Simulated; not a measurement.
# TaHCl2 (singlet): PBE, r2SCAN, PBE0, B3LYP, wB97M-V, B2PLYP, RPA-PBE over vertical spin and charge gaps, def2-SVP

Aim: run TaHCl2 (singlet) with these functionals over vertical spin and charge gaps, and hold them against the top wave-function level at the same points.

Computed with an electronic-structure code, Gaussian basis. Level: def2-SVP, all electrons in the functionals, frozen cores in the correlation of double hybrids and RPA.

The runs, in order: PBE, r2SCAN, PBE0, B3LYP, wB97M-V, B2PLYP, RPA-PBE, at charge 0, singlet; charge 0, triplet; charge 1, doublet.

4 further runs of the same task are left out: 4 set aside as unsound or not needed.

### 1 The system

The geometry is a PBE0/def2-TZVP stationary point (not a proven minimum). No spin-orbit coupling is included. Elements past krypton take def2 core potentials.

4 atoms, charge 0, spin multiplicity 1.

Atoms are counted from 1 here; the program's logs count them from 0.

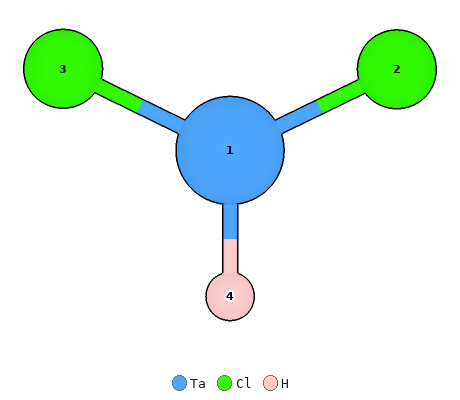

The geometry (tantalum blue, chlorine green, hydrogen pink); atoms are numbered from 1 in the order of the file.

No dispersion term is added; wB97M-V holds VV10 nonlocal correlation. B3LYP takes the VWN-RPA correlation.

The geometry shown and the zero of energy belong to the point charge 0, singlet. The yardstick, UCCSD(T), and other wave-function levels (R restricted, U unrestricted, valence and pair active spaces) come from earlier runs.

### 2 PBE, charge 0, singlet

in.yaml reads:

```yaml
crystal:
  periodic: [false, false, false]
  atoms:
    - {symbol: Ta, position_ang: [0.000000, -0.269725, 0.000000]}
    - {symbol: Cl, position_ang: [0.000000, 0.717321, -2.017147]}
    - {symbol: Cl, position_ang: [0.000000, 0.717321, 2.017147]}
    - {symbol: H, position_ang: [0.000000, -2.040041, 0.000000]}
basis:
  gaussian: {orbitals: def2-SVP}
magnetization: {spin_polarized: true, initial_magnetization: 0}
hamiltonian: {xc: {name: PBE}}
output: {orbitals: {seedname: orbitals}}
```

Command:

```
> dft run in.yaml --threads 1 --pin off --events-out ev --progress --plain --max-ram 4096MiB --backend cpu
```

Standard output:

```text
Functional definition: PBE
  name "PBE"
  cite "Perdew, Burke & Ernzerhof, Phys. Rev. Lett. 77, 3865 (1996) doi:10.1103/PhysRevLett.77.3865"
  parent pbe
  parameter kappa = 0.804
  parameter beta = 0.06672455060314922
  exchange = pbe_x(kappa = kappa, mu = beta*pi^2/3)
  correlation = pbe_c(beta = beta)
752 factors; their error is unknown
mean field evaluation 1: about -26596.0064 eV, gradient 9.9e0 eV
mean field evaluation 2: about -26595.4157 eV, gradient 1.4e1 eV
mean field evaluation 4: about -26596.7330 eV, gradient 8.8e-1 eV
mean field evaluation 8: about -26596.6799 eV, gradient 6.0e-2 eV
mean field evaluation 16: about -26596.6799 eV, gradient 4.2e-6 eV
mean field evaluation 32: about -26596.9989 eV, gradient 1.4e-5 eV
mean field evaluation 64: about -26595.4542 eV, gradient 4.2e-3 eV
mean field evaluation 96: about -26596.1087 eV, gradient 5.3e-6 eV
mean field evaluation 128: about -26595.6930 eV, gradient 5.1e-1 eV
mean field evaluation 160: about -26596.4922 eV, gradient 3.1e0 eV
mean field -26596.99890629 eV, -977.4216817127 hartree, gradient 1.5e-5 eV, S^2 0.845361; 18 other end points of the search recorded, 0 dependent functions left out
reference -26596.99895641 eV, -977.4216835548 hartree; 24, 24 occupied and 49, 49 virtual orbitals, 752 factors
Total energy: -26596.99895641 eV, -977.4216835548 hartree
```

It took 29 s on 1 thread of AMD EPYC 7R13, shared host.

From the report: ⟨S²⟩ of the determinant 0.845 (pure singlet: 0.00). The determinant is far from a pure spin state, so its energy mixes those of several spin states (harmless only where they are near-degenerate, as at dissociation).

### 3 PBE, charge 0, triplet

Changes to in.yaml since step 2:

```diff
@@ -9,3 +9,3 @@
   gaussian: {orbitals: def2-SVP}
-magnetization: {spin_polarized: true, initial_magnetization: 0}
+magnetization: {spin_polarized: true, initial_magnetization: 2}
 hamiltonian: {xc: {name: PBE}}
```

Same command.

Standard output:

```text
Functional definition: PBE
  name "PBE"
  cite "Perdew, Burke & Ernzerhof, Phys. Rev. Lett. 77, 3865 (1996) doi:10.1103/PhysRevLett.77.3865"
  parent pbe
  parameter kappa = 0.804
  parameter beta = 0.06672455060314922
  exchange = pbe_x(kappa = kappa, mu = beta*pi^2/3)
  correlation = pbe_c(beta = beta)
752 factors; their error is unknown
mean field evaluation 1: about -26596.2141 eV, gradient 1.2e1 eV
mean field evaluation 2: about -26595.7722 eV, gradient 1.5e1 eV
mean field evaluation 4: about -26597.2261 eV, gradient 1.1e0 eV
mean field evaluation 8: about -26597.1876 eV, gradient 5.2e-2 eV
mean field evaluation 16: about -26597.1876 eV, gradient 3.6e-5 eV
mean field evaluation 32: about -26595.7835 eV, gradient 1.2e-3 eV
mean field -26597.18761478 eV, -977.4286166218 hartree, gradient 2.1e-5 eV, S^2 2.008676; 7 other end points of the search recorded, 0 dependent functions left out
reference -26597.18766476 eV, -977.4286184587 hartree; 25, 23 occupied and 48, 50 virtual orbitals, 752 factors
Total energy: -26597.18766476 eV, -977.4286184587 hartree
```

It took 9 s on 1 thread of AMD EPYC 7R13, shared host.

From the report: ⟨S²⟩ of the determinant 2.009 (pure triplet: 2.00).

From charge 0, singlet: -0.189 eV.

### 4 PBE, charge 1, doublet

Changes to in.yaml since step 3:

```diff
@@ -9,3 +9,4 @@
   gaussian: {orbitals: def2-SVP}
-magnetization: {spin_polarized: true, initial_magnetization: 2}
+total_charge: 1
+magnetization: {spin_polarized: true, initial_magnetization: 1}
 hamiltonian: {xc: {name: PBE}}
```

The command is unchanged.

Standard output:

```text
Functional definition: PBE
  name "PBE"
  cite "Perdew, Burke & Ernzerhof, Phys. Rev. Lett. 77, 3865 (1996) doi:10.1103/PhysRevLett.77.3865"
  parent pbe
  parameter kappa = 0.804
  parameter beta = 0.06672455060314922
  exchange = pbe_x(kappa = kappa, mu = beta*pi^2/3)
  correlation = pbe_c(beta = beta)
752 factors; their error is unknown
mean field evaluation 1: about -26586.1933 eV, gradient 2.2e1 eV
mean field evaluation 2: about -26565.2782 eV, gradient 6.9e1 eV
mean field evaluation 4: about -26589.2656 eV, gradient 5.6e0 eV
mean field evaluation 8: about -26589.4522 eV, gradient 1.2e-1 eV
mean field evaluation 16: about -26589.4003 eV, gradient 8.8e-5 eV
mean field evaluation 32: about -26588.7224 eV, gradient 1.4e-3 eV
mean field evaluation 64: about -26589.4003 eV, gradient 5.8e-6 eV
mean field -26589.40026766 eV, -977.1424368938 hartree, gradient 5.8e-6 eV, S^2 0.756170; 7 other end points of the search recorded, 0 dependent functions left out
reference -26589.40031364 eV, -977.1424385836 hartree; 24, 23 occupied and 49, 50 virtual orbitals, 752 factors
Total energy: -26589.40031364 eV, -977.1424385836 hartree
```

Run time: 9.5 s. Hardware: 1 thread of AMD EPYC 7R13, shared host.

From the report: ⟨S²⟩ of the determinant 0.756 (pure doublet: 0.75).

From charge 0, singlet: +7.599 eV.

### 5 r2SCAN, charge 0, singlet

Changes to in.yaml since step 4:

```diff
@@ -9,5 +9,3 @@
   gaussian: {orbitals: def2-SVP}
-total_charge: 1
-magnetization: {spin_polarized: true, initial_magnetization: 1}
-hamiltonian: {xc: {name: PBE}}
-output: {orbitals: {seedname: orbitals}}
+magnetization: {spin_polarized: true, initial_magnetization: 0}
+hamiltonian: {xc: {name: r2SCAN}}
```

Launched as before.

Standard output, shortened:

```text
Functional definition: r2SCAN
  name "r2SCAN"
  cite "Furness, Kaplan, Ning, Perdew & Sun, J. Phys. Chem. Lett. 11, 8208 (2020) doi:10.1021/acs.jpclett.0c02405"
  cite "Furness, Kaplan, Ning, Perdew & Sun, J. Phys. Chem. Lett. 11, 9248 (2020) doi:10.1021/acs.jpclett.0c03077"
  parent r2scan
[...]
752 factors; their error is unknown
[...]
mean field -26605.89738275 eV, -977.7486946911 hartree, gradient 2.5e-5 eV, S^2 0.913589; 17 other end points of the search recorded, 0 dependent functions left out
reference -26605.89740522 eV, -977.7486955169 hartree; 24, 24 occupied and 49, 49 virtual orbitals, 752 factors
Total energy: -26605.89740522 eV, -977.7486955169 hartree
```

Wall time 73 s (1 thread of AMD EPYC 7R13, shared host); peak memory 0.26 GiB.

From the report: ⟨S²⟩ of the determinant 0.914 (pure singlet: 0.00). The determinant is far from a pure spin state, so its energy mixes those of several spin states (harmless only where they are near-degenerate, as at dissociation).

### 6 r2SCAN, charge 0, triplet

Changes to in.yaml since step 5:

```diff
@@ -9,3 +9,3 @@
   gaussian: {orbitals: def2-SVP}
-magnetization: {spin_polarized: true, initial_magnetization: 0}
+magnetization: {spin_polarized: true, initial_magnetization: 2}
 hamiltonian: {xc: {name: r2SCAN}}
```

Launched as before.

Standard output:

```text
Functional definition: r2SCAN
  name "r2SCAN"
  cite "Furness, Kaplan, Ning, Perdew & Sun, J. Phys. Chem. Lett. 11, 8208 (2020) doi:10.1021/acs.jpclett.0c02405"
  cite "Furness, Kaplan, Ning, Perdew & Sun, J. Phys. Chem. Lett. 11, 9248 (2020) doi:10.1021/acs.jpclett.0c03077"
  parent r2scan
  parameter k0 = 0.174
  parameter k1 = 0.065
  parameter a1 = 4.9479
  exchange = r2scan_x(k0 = k0, k1 = k1, a1 = a1)
  correlation = r2scan_c
752 factors; their error is unknown
mean field evaluation 1: about -26605.3681 eV, gradient 1.0e1 eV
mean field evaluation 2: about -26605.5771 eV, gradient 9.0e0 eV
mean field evaluation 4: about -26606.1152 eV, gradient 1.3e0 eV
mean field evaluation 8: about -26606.0733 eV, gradient 6.3e-2 eV
mean field evaluation 16: about -26606.0734 eV, gradient 2.3e-5 eV
mean field evaluation 32: about -26605.8511 eV, gradient 4.6e0 eV
mean field -26606.07337302 eV, -977.7551622141 hartree, gradient 2.1e-5 eV, S^2 2.010991; 5 other end points of the search recorded, 0 dependent functions left out
reference -26606.07339524 eV, -977.7551630306 hartree; 25, 23 occupied and 48, 50 virtual orbitals, 752 factors
Total energy: -26606.07339524 eV, -977.7551630306 hartree
```

Wall time 16 s (1 thread of AMD EPYC 7R13, shared host); peak memory 0.25 GiB.

From the report: ⟨S²⟩ of the determinant 2.011 (pure triplet: 2.00).

From charge 0, singlet: -0.176 eV.

### 7 r2SCAN, charge 1, doublet

Changes to in.yaml since step 6:

```diff
@@ -9,3 +9,5 @@
   gaussian: {orbitals: def2-SVP}
-magnetization: {spin_polarized: true, initial_magnetization: 2}
+total_charge: 1
+magnetization: {spin_polarized: true, initial_magnetization: 1}
 hamiltonian: {xc: {name: r2SCAN}}
+output: {forces: true}
```

The command is unchanged.

Standard output, shortened:

```text
Functional definition: r2SCAN
  name "r2SCAN"
  cite "Furness, Kaplan, Ning, Perdew & Sun, J. Phys. Chem. Lett. 11, 8208 (2020) doi:10.1021/acs.jpclett.0c02405"
  cite "Furness, Kaplan, Ning, Perdew & Sun, J. Phys. Chem. Lett. 11, 9248 (2020) doi:10.1021/acs.jpclett.0c03077"
  parent r2scan
[...]
752 factors; their error is unknown
[...]
mean field -26598.06138025 eV, -977.4607269106 hartree, gradient 2.9e-6 eV, S^2 0.756927; 6 other end points of the search recorded, 0 dependent functions left out
[...]
reference -26598.06139921 eV, -977.4607276076 hartree; 24, 23 occupied and 49, 50 virtual orbitals, 752 factors
Total energy: -26598.06139921 eV, -977.4607276076 hartree
Atom 0 at     0.000000    -0.269725     0.000000 Å, force     0.000000     0.121371     0.000000 eV/Å
Atom 1 at     0.000000     0.717321    -2.017147 Å, force    -0.000000    -0.186846     0.427781 eV/Å
Atom 2 at     0.000000     0.717321     2.017147 Å, force    -0.000000    -0.186846    -0.427781 eV/Å
Atom 3 at     0.000000    -2.040041     0.000000 Å, force    -0.000000     0.252321     0.000000 eV/Å
Dipole moment:     0.000000    -0.115045     0.000000 e Å
```

It took 19 s on 1 thread of AMD EPYC 7R13, shared host; peak memory 0.25 GiB.

From the report: ⟨S²⟩ of the determinant 0.757 (pure doublet: 0.75).

From charge 0, singlet: +7.836 eV.

### 8 PBE0, charge 0, singlet

Changes to in.yaml since step 7:

```diff
@@ -9,5 +9,4 @@
   gaussian: {orbitals: def2-SVP}
-total_charge: 1
-magnetization: {spin_polarized: true, initial_magnetization: 1}
-hamiltonian: {xc: {name: r2SCAN}}
-output: {forces: true}
+magnetization: {spin_polarized: true, initial_magnetization: 0}
+hamiltonian: {xc: {name: PBE0}}
+output: {orbitals: {seedname: orbitals}}
```

Launched as before.

Standard output, shortened:

```text
Functional definition: PBE0
  name "PBE0"
  cite "Adamo & Barone, J. Chem. Phys. 110, 6158 (1999) doi:10.1063/1.478522"
  cite "Perdew, Burke & Ernzerhof, Phys. Rev. Lett. 77, 3865 (1996) doi:10.1103/PhysRevLett.77.3865"
  parent pbe
[...]
687 factors; integrals over basis functions are off by at most 1.4e-3 eV
[...]
mean field -26597.92639490 eV, -977.4557662905 hartree, gradient 1.9e-5 eV, S^2 0.884084; 7 other end points of the search recorded, 0 dependent functions left out
reference -26597.92643222 eV, -977.4557676622 hartree; 24, 24 occupied and 49, 49 virtual orbitals, 687 factors
Total energy: -26597.92643222 eV, -977.4557676622 hartree
```

Wall time 15 s (1 thread of AMD EPYC 7R13, shared host).

From the report: ⟨S²⟩ of the determinant 0.884 (pure singlet: 0.00). The determinant is far from a pure spin state, so its energy mixes those of several spin states (harmless only where they are near-degenerate, as at dissociation).

### 9 PBE0, charge 0, triplet

Changes to in.yaml since step 8:

```diff
@@ -9,3 +9,3 @@
   gaussian: {orbitals: def2-SVP}
-magnetization: {spin_polarized: true, initial_magnetization: 0}
+magnetization: {spin_polarized: true, initial_magnetization: 2}
 hamiltonian: {xc: {name: PBE0}}
```

Launched as before.

Standard output, shortened:

```text
Functional definition: PBE0
  name "PBE0"
  cite "Adamo & Barone, J. Chem. Phys. 110, 6158 (1999) doi:10.1063/1.478522"
  cite "Perdew, Burke & Ernzerhof, Phys. Rev. Lett. 77, 3865 (1996) doi:10.1103/PhysRevLett.77.3865"
  parent pbe
[...]
687 factors; integrals over basis functions are off by at most 1.4e-3 eV
[...]
mean field -26598.16209882 eV, -977.4644282497 hartree, gradient 7.1e-6 eV, S^2 2.008804; 3 other end points of the search recorded, 0 dependent functions left out
reference -26598.16213582 eV, -977.4644296097 hartree; 25, 23 occupied and 48, 50 virtual orbitals, 687 factors
Total energy: -26598.16213582 eV, -977.4644296097 hartree
```

It took 6 s on 1 thread of AMD EPYC 7R13, shared host.

From the report: ⟨S²⟩ of the determinant 2.009 (pure triplet: 2.00).

From charge 0, singlet: -0.236 eV.

Orbitals, density, ELF and potential are computed afterwards from the orbital file.

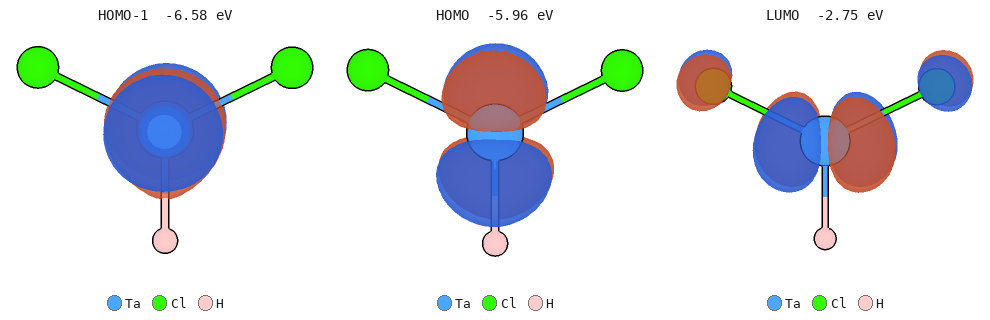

PBE0/def2-SVP orbitals (alpha spin) near the gap, drawn at the value that encloses 70 % of each; the two colours are the two signs.

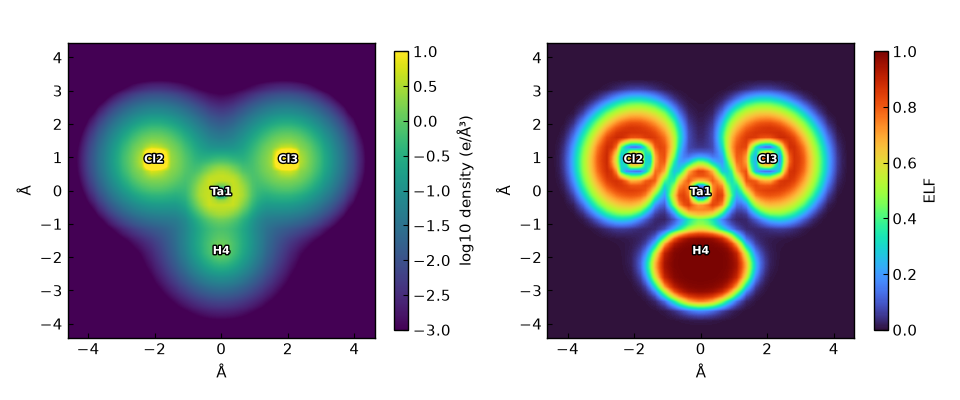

Density (left) and ELF (right) in a plane through or near 4 of the atoms.

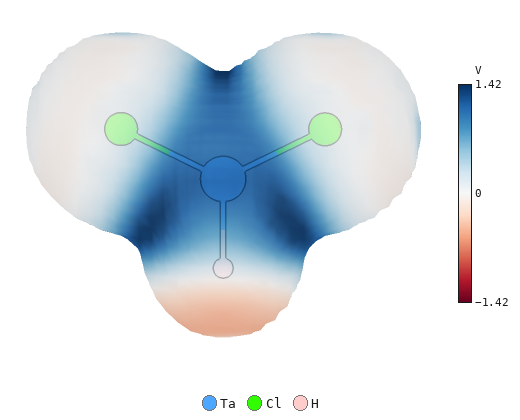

Electrostatic potential on the surface of density 0.002 e/bohr³; red is low, blue high. It runs from -0.48 to 1.42 V.

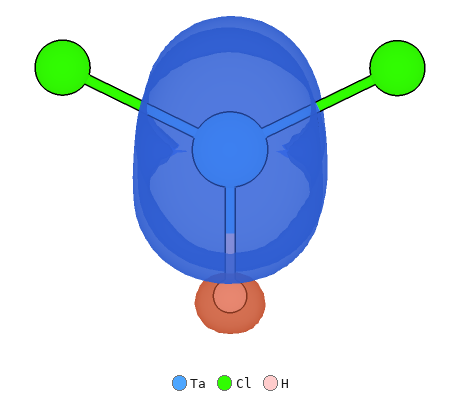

Spin density at ±0.02 e/Å³ (alpha excess blue, beta excess red).

### 10 PBE0, charge 1, doublet

Changes to in.yaml since step 9:

```diff
@@ -9,4 +9,5 @@
   gaussian: {orbitals: def2-SVP}
-magnetization: {spin_polarized: true, initial_magnetization: 2}
+total_charge: 1
+magnetization: {spin_polarized: true, initial_magnetization: 1}
 hamiltonian: {xc: {name: PBE0}}
-output: {orbitals: {seedname: orbitals}}
+output: {forces: true, orbitals: {seedname: orbitals}}
```

Launched as before.

Standard output, shortened:

```text
Functional definition: PBE0
  name "PBE0"
  cite "Adamo & Barone, J. Chem. Phys. 110, 6158 (1999) doi:10.1063/1.478522"
  cite "Perdew, Burke & Ernzerhof, Phys. Rev. Lett. 77, 3865 (1996) doi:10.1103/PhysRevLett.77.3865"
  parent pbe
[...]
687 factors; integrals over basis functions are off by at most 1.4e-3 eV
[...]
mean field -26590.09941130 eV, -977.1681299484 hartree, gradient 1.2e-5 eV, S^2 0.756106; 2 other end points of the search recorded, 0 dependent functions left out
[...]
reference -26590.09944509 eV, -977.1681311904 hartree; 24, 23 occupied and 49, 50 virtual orbitals, 687 factors
Total energy: -26590.09944509 eV, -977.1681311904 hartree
Atom 0 at     0.000000    -0.269725     0.000000 Å, force    -0.000000     0.246187    -0.000000 eV/Å
Atom 1 at     0.000000     0.717321    -2.017147 Å, force     0.000000    -0.278966     0.593415 eV/Å
Atom 2 at     0.000000     0.717321     2.017147 Å, force     0.000000    -0.278966    -0.593415 eV/Å
Atom 3 at     0.000000    -2.040041     0.000000 Å, force     0.000000     0.311745    -0.000000 eV/Å
Dipole moment:     0.000000    -0.136912     0.000000 e Å
```

Run time: 5.5 s. Hardware: 1 thread of AMD EPYC 7R13, shared host.

From the report: ⟨S²⟩ of the determinant 0.756 (pure doublet: 0.75).

From charge 0, singlet: +7.827 eV.

### 11 B3LYP, charge 0, singlet

Changes to in.yaml since step 10:

```diff
@@ -9,5 +9,3 @@
   gaussian: {orbitals: def2-SVP}
-total_charge: 1
-magnetization: {spin_polarized: true, initial_magnetization: 1}
-hamiltonian: {xc: {name: PBE0}}
-output: {forces: true, orbitals: {seedname: orbitals}}
+magnetization: {spin_polarized: true, initial_magnetization: 0}
+hamiltonian: {xc: {name: B3LYP}}
```

Same command.

Standard output, shortened:

```text
Functional definition: B3LYP
  name "B3LYP"
  cite "Stephens, Devlin, Chabalowski & Frisch, J. Phys. Chem. 98, 11623 (1994) doi:10.1021/j100096a001"
  cite "Becke, Phys. Rev. A 38, 3098 (1988) doi:10.1103/PhysRevA.38.3098"
  cite "Lee, Yang & Parr, Phys. Rev. B 37, 785 (1988) doi:10.1103/PhysRevB.37.785"
  cite "Vosko, Wilk & Nusair, Can. J. Phys. 58, 1200 (1980) doi:10.1139/p80-159"
[...]
687 factors; integrals over basis functions are off by at most 1.4e-3 eV
[...]
mean field -26607.93407077 eV, -977.8235415954 hartree, gradient 1.6e-5 eV, S^2 0.823110; 8 other end points of the search recorded, 0 dependent functions left out
reference -26607.93432085 eV, -977.8235507856 hartree; 24, 24 occupied and 49, 49 virtual orbitals, 687 factors
Total energy: -26607.93432085 eV, -977.8235507856 hartree
```

Wall time 15 s (1 thread of AMD EPYC 7R13, shared host).

From the report: ⟨S²⟩ of the determinant 0.823 (pure singlet: 0.00). The determinant is far from a pure spin state, so its energy mixes those of several spin states (harmless only where they are near-degenerate, as at dissociation).

### 12 B3LYP, charge 0, triplet

Changes to in.yaml since step 11:

```diff
@@ -9,3 +9,3 @@
   gaussian: {orbitals: def2-SVP}
-magnetization: {spin_polarized: true, initial_magnetization: 0}
+magnetization: {spin_polarized: true, initial_magnetization: 2}
 hamiltonian: {xc: {name: B3LYP}}
```

Launched as before.

Standard output, shortened:

```text
Functional definition: B3LYP
  name "B3LYP"
  cite "Stephens, Devlin, Chabalowski & Frisch, J. Phys. Chem. 98, 11623 (1994) doi:10.1021/j100096a001"
  cite "Becke, Phys. Rev. A 38, 3098 (1988) doi:10.1103/PhysRevA.38.3098"
  cite "Lee, Yang & Parr, Phys. Rev. B 37, 785 (1988) doi:10.1103/PhysRevB.37.785"
  cite "Vosko, Wilk & Nusair, Can. J. Phys. 58, 1200 (1980) doi:10.1139/p80-159"
[...]
687 factors; integrals over basis functions are off by at most 1.4e-3 eV
[...]
mean field -26608.06233098 eV, -977.8282550711 hartree, gradient 1.2e-5 eV, S^2 2.005629; 3 other end points of the search recorded, 0 dependent functions left out
reference -26608.06257872 eV, -977.8282641753 hartree; 25, 23 occupied and 48, 50 virtual orbitals, 687 factors
Total energy: -26608.06257872 eV, -977.8282641753 hartree
```

It took 5.5 s on 1 thread of AMD EPYC 7R13, shared host.

From the report: ⟨S²⟩ of the determinant 2.006 (pure triplet: 2.00).

From charge 0, singlet: -0.128 eV.

### 13 B3LYP, charge 1, doublet

Changes to in.yaml since step 12:

```diff
@@ -9,3 +9,4 @@
   gaussian: {orbitals: def2-SVP}
-magnetization: {spin_polarized: true, initial_magnetization: 2}
+total_charge: 1
+magnetization: {spin_polarized: true, initial_magnetization: 1}
 hamiltonian: {xc: {name: B3LYP}}
```

The command is unchanged.

Standard output, shortened:

```text
Functional definition: B3LYP
  name "B3LYP"
  cite "Stephens, Devlin, Chabalowski & Frisch, J. Phys. Chem. 98, 11623 (1994) doi:10.1021/j100096a001"
  cite "Becke, Phys. Rev. A 38, 3098 (1988) doi:10.1103/PhysRevA.38.3098"
  cite "Lee, Yang & Parr, Phys. Rev. B 37, 785 (1988) doi:10.1103/PhysRevB.37.785"
  cite "Vosko, Wilk & Nusair, Can. J. Phys. 58, 1200 (1980) doi:10.1139/p80-159"
[...]
687 factors; integrals over basis functions are off by at most 1.4e-3 eV
[...]
mean field -26600.14849641 eV, -977.5374270149 hartree, gradient 7.0e-6 eV, S^2 0.753763; 2 other end points of the search recorded, 0 dependent functions left out
reference -26600.14873489 eV, -977.5374357787 hartree; 24, 23 occupied and 49, 50 virtual orbitals, 687 factors
Total energy: -26600.14873489 eV, -977.5374357787 hartree
```

It took 4.2 s on 1 thread of AMD EPYC 7R13, shared host.

From the report: ⟨S²⟩ of the determinant 0.754 (pure doublet: 0.75).

From charge 0, singlet: +7.786 eV.

### 14 wB97M-V, charge 0, singlet

Changes to in.yaml since step 13:

```diff
@@ -9,4 +9,4 @@
   gaussian: {orbitals: def2-SVP}
-total_charge: 1
-magnetization: {spin_polarized: true, initial_magnetization: 1}
-hamiltonian: {xc: {name: B3LYP}}
+magnetization: {spin_polarized: true, initial_magnetization: 0}
+hamiltonian: {xc: {name: wB97M-V}}
+output: {orbitals: {seedname: orbitals}}
```

Same command.

Standard output, shortened:

```text
Functional definition: wB97M-V
  name "wB97M-V"
  cite "Mardirossian & Head-Gordon, J. Chem. Phys. 144, 214110 (2016) doi:10.1063/1.4952647"
  cite "Becke, J. Chem. Phys. 107, 8554 (1997) doi:10.1063/1.475007"
  cite "Vydrov & Van Voorhis, J. Chem. Phys. 133, 244103 (2010) doi:10.1063/1.3521275"
  # Of w^i u^j: cxij and so on, Table III.
[...]
  gx(w, u) = 1 - cx + cx01*u + cx10*w
  gss(w, u) = css00 + css04*u^4 + css10*w + css20*w^2 + css43*w^4*u^3
  gos(w, u) = cos00 + cos10*w + (cos20 + cos21*u)*w^2 + (cos60 + cos61*u)*w^6
[...]
      + integral(e_c_pw_mod_opposite_spin*gos(b97_w_opposite, b97_u_opposite)) + vv10(b, c)
687 factors; integrals over basis functions are off by at most 1.4e-3 eV
163 factors; integrals over basis functions are off by at most 1.6e-4 eV
[...]
mean field -26602.87144256 eV, -977.6374934402 hartree, gradient 1.1e-5 eV, S^2 0.797123; 8 other end points of the search recorded, 0 dependent functions left out
reference -26602.87149948 eV, -977.6374955321 hartree; 24, 24 occupied and 49, 49 virtual orbitals, 687 factors
Total energy: -26602.87149948 eV, -977.6374955321 hartree
```

Run time: 61 s. Hardware: 1 thread of AMD EPYC 7R13, shared host; peak memory 0.42 GiB.

From the report: ⟨S²⟩ of the determinant 0.797 (pure singlet: 0.00). The determinant is far from a pure spin state, so its energy mixes those of several spin states (harmless only where they are near-degenerate, as at dissociation).

(Continued in part 2 of 2.)
